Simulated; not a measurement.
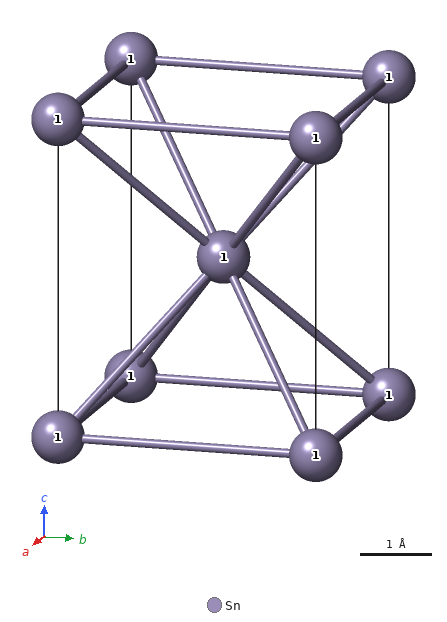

**Figure 1.** The input geometry (ball-and-stick view of the cell 2 times as large as that of the calculation, set on its symmetry axes, seen slightly off an axis; atoms are numbered from 1 in the order of the input). Near neighbours in the crystal (not all of them lie inside the picture): Sn has 12 Sn at 3.55 to 3.84 Å.

**Run report: Sn, single-point calculation**

- system: Sn (Immm, 1 atom in the cell)
- method: DFT r2SCAN, scalar-relativistic, plane waves, PAW, no spin polarisation

The structure derives from a Materials Project entry. It belongs to a series of runs on one base structure; here: strain +0.080 along x and y, +0.000 along z, atoms carried along. Figures and captions count atoms from 1; the log counts them from 0 in places.

Input file
```yaml
crystal:
  lattice:
    - [-1.86466212, 1.91759076, 2.338342]
    - [1.86466212, -1.91759076, 2.338342]
    - [1.86466212, 1.91759076, -2.338342]
  atoms:
    - { symbol: Sn, position: [0.0, 0.0, 0.0] }
basis:
  ecutwfc: 300.0
kpoints:
  mp_grid: { grid: [20, 20, 20] }
hamiltonian:
  xc: r2scan
scf:
  occupations: { method: gaussian, width: 0.15 }
output:
  forces: true
  stress: true
  eigenvalues: true
```

Hardware: 1 thread of Intel Xeon @ 2.90GHz (Ice Lake), 32 GiB of memory available, shared host.

Command:
```bash
dft run input.yaml --threads 1 --pin off --max-ram 2560MiB --backend cpu --events-out ev --progress --plain --runs-dir out
```

What the program printed
```
Warning: basis.ecutwfc = 300 eV is below the records' recommended 500 eV, and the density's cutoff is lower with it unless basis.ecutrho_ratio is high enough to keep the records' density cutoff: compare with a run at a higher cutoff
Engine: dft, x86_64-unknown-linux-gnu
Pseudopotentials: kind: paw
Pseudopotential: Sn, paw, valence charge 14, recommended cutoff 500 eV (meta_gga), Sn.paw
Functional definition: r2SCAN
  parameter k0 = 0.174
  parameter k1 = 0.065
  parameter a1 = 4.9479
  exchange = r2scan_x(k0 = k0, k1 = k1, a1 = a1)
  correlation = r2scan_c
Crystal: 1 atoms, lattice volume = 33.444 Å³
Basis set: ecut = 300 eV, 387 PW (Γ), exchange–correlation on 96×96×96 points (64 copies of the dense FFT grid, shifted against one another)
Bands: 11, of which v1, the nominal top of the filled ones, is band 7 counted from 1 (6 counted from 0)
Symmetry: 8 space group operations
Space group: Immm (ITA 71), of the structure as read, at distance tolerance 3.2e-5 Å
k-points: 1166 of 8000
Non-local potential: Sn, projectors of the file, l = 0: 2, l = 1: 2, l = 2: 2, l = 3: 2
PAW form: soft (Blöchl's): semilocal exchange-correlation on the pseudo side does not see the compensation charge
PAW frozen core: Sn, regenerated for the run's functional (the file was generated under x = pbe(κ = 0.804, μ = 0.2195149727645171), c = pbe(β = 0.06672455060314922))
PAW one-centre angular grid: Sn, 590 points (default); XC on 249 of its mesh's 2787 points in the sphere
Initial density: superposition of atomic densities (neutral atoms: chi_scale 0, normalization atom), corrected by the library's trained network
Initial wavefunctions: pseudopotential atomic-orbital guess
Functional: x = r2scan, c = r2scan; τ floored in thin density (d = 2e-4 eV/Å³)
SCF iter   1: F=—  HF=-6038.207423 eV  |F-HF|=—  |Δ(HF+E_count)|=         —  Δρ=2.97e-3  dr2=1.68e-3  dr2_τ=1.89e-4  ethr=1.77e-3  ⟨swp⟩=5.0  Hψ=73983  notcnv=0
preconditioner: auto → Kerker (q_TF=auto, 2.360 Å⁻¹)  [metal: Δε(μ)=0.015 eV  Ē_g=23.257 eV  σ=0.150 eV  W_gap=0.06  n_scr=12 (ndim 8)  ℏωp=24.0 eV  f_vac=0.000  D(μ)=0.62/eV (n_scr^D=0)]
SCF iter   2: F=—  HF=-6038.210632 eV  |F-HF|=—  |Δ(HF+E_count)|=   3.21e-3  Δρ=1.74e-3  dr2=6.12e-4  dr2_τ=1.88e-5  ethr=1.20e-5  ⟨swp⟩=2.3  Hψ=29711  notcnv=0
SCF iter   3: F=—  HF=-6038.211203 eV  |F-HF|=—  |Δ(HF+E_count)|=   5.71e-4  Δρ=3.92e-4  dr2=6.92e-5  dr2_τ=2.08e-6  ethr=4.37e-6  ⟨swp⟩=2.0  Hψ=14966  notcnv=0
SCF iter   4: F=—  HF=-6038.211256 eV  |F-HF|=—  |Δ(HF+E_count)|=   5.33e-5  Δρ=2.09e-4  dr2=1.99e-5  dr2_τ=7.75e-8  ethr=4.95e-7  ⟨swp⟩=3.0  Hψ=20787  notcnv=0
SCF iter   5: F=—  HF=-6038.211282 eV  |F-HF|=—  |Δ(HF+E_count)|=   2.54e-5  Δρ=6.54e-5  dr2=1.43e-6  dr2_τ=5.15e-8  ethr=1.42e-7  ⟨swp⟩=2.0  Hψ=14968  notcnv=0
SCF iter   6: F=-6038.211284 eV  HF=-6038.211284 eV  |F-HF|=1.26e-7  |Δ(HF+E_count)|=   2.62e-6  Δρ=1.13e-5  dr2=2.91e-8  dr2_τ=1.50e-9  ethr=7.14e-10  ⟨swp⟩=4.4  Hψ=59818  notcnv=0
SCF 1 converged in 6 iterations: F = -6038.211284 eV  dr2 = 2.91e-8
  greatest PAW one-centre occupation: 0.992 electrons in one spin orbital (limit 2), on the Sn atom at site 0 (counted from 0), in its partial waves of l = 2
SCF converged after 6 iterations
Free energy (F): -6038.211284 eV
Harris-Foulkes:  -6038.211284 eV  (|F-HF|=1.26e-7)
Internal energy: -6038.204285 eV  (E = F + TS)
E sigma→0 (E₀):  -6038.207785 eV
Entropy (-TS):   -0.007000 eV (-7.000 meV/atom)
Fermi energy:    8.048395 eV
--- Per-component energies (eV) ---
  E_band       = -127.516798
  E_kinetic    = 183.671831
  E_local      = -965.889021  (includes V_loc(G=0)·N_el)
  E_nonlocal   = -33.679744
  E_hartree    = 572.550660
  E_xc         = -373.948742
  E_vxc        = -103.429303  (∫ρ·V_xc dr)
  E_paw        = -4156.774537  (= ΣΔE_a)
  E_vpaw       = -360.052990  (= ΣTr[D̂ρ^β])
  E_aug_tail   = 0.000001  (compensation charges beyond the density's cutoff)
  E_vtau       = 6.758037  (kinetic-family band-sum trace: ∫τ·v_τ [+ j·A + Jᵃ·Aᵃ] dr)
  E_ewald      = -1264.870053
  E_core_change = 0.735320  (= ΣΔE_core)
  E_smearing   = -0.007000  (= −TS)
  E_closure    = -0.000000  (closes the sum)
  Σ components = -6038.211284   (vs F -6038.211284, Δ=0.00e0)
--- Forces (eV/Å), atoms counted from 1 ---
  atom   1  Sn     0.00000000     0.00000000     0.00000000
  max |Σ_I F_I| component: 9.86e-32 eV/Å
--- Stress (GPa, compression-positive) ---
       -6.633597       0.000000       0.000000
        0.000000      -6.650007       0.000000
        0.000000       0.000000      -6.157817
  P = ⅓ Tr σ = -6.4805 GPa (-64.805 kbar)
--- Band table (eV; the first three rows and the last of 1166) ---
  k-point 0: bands = ["-14.2730", "-14.2635", "-14.2467", "-14.2323", "-14.1927", "-2.2477", "14.4065", "14.4069", "14.7999", "18.8284", "19.3279"]
  k-point 1: bands = ["-14.2719", "-14.2617", "-14.2465", "-14.2310", "-14.1929", "-2.1922", "14.1684", "14.1844", "14.5677", "18.2725", "19.3958"]
  k-point 2: bands = ["-14.2727", "-14.2559", "-14.2465", "-14.2283", "-14.1936", "-2.0260", "13.5210", "13.5966", "14.0489", "17.4579", "19.1602"]
  k-point 1165: bands = ["-14.2964", "-14.2666", "-14.1819", "-14.1543", "-14.1534", "3.7481", "5.7433", "8.6742", "9.2301", "12.5104", "13.2058"]
```

Results in brief

| quantity | value |
| --- | --- |
| outcome | converged |
| space group (tolerance 0.01 Å) | Immm (71) |
| electrons treated | 14 |
| free energy | −6038.2113 eV |
| Fermi energy | 8.048 eV |
| gap on the k-point mesh | none (metallic) |
| pressure | −6.48 GPa |
| largest force (length of the vector) | under 0.001 eV/Å |
| wall time | 18 s |
| peak memory | 0.64 GiB |

Warnings of the run: the cutoff is below the recommended one.
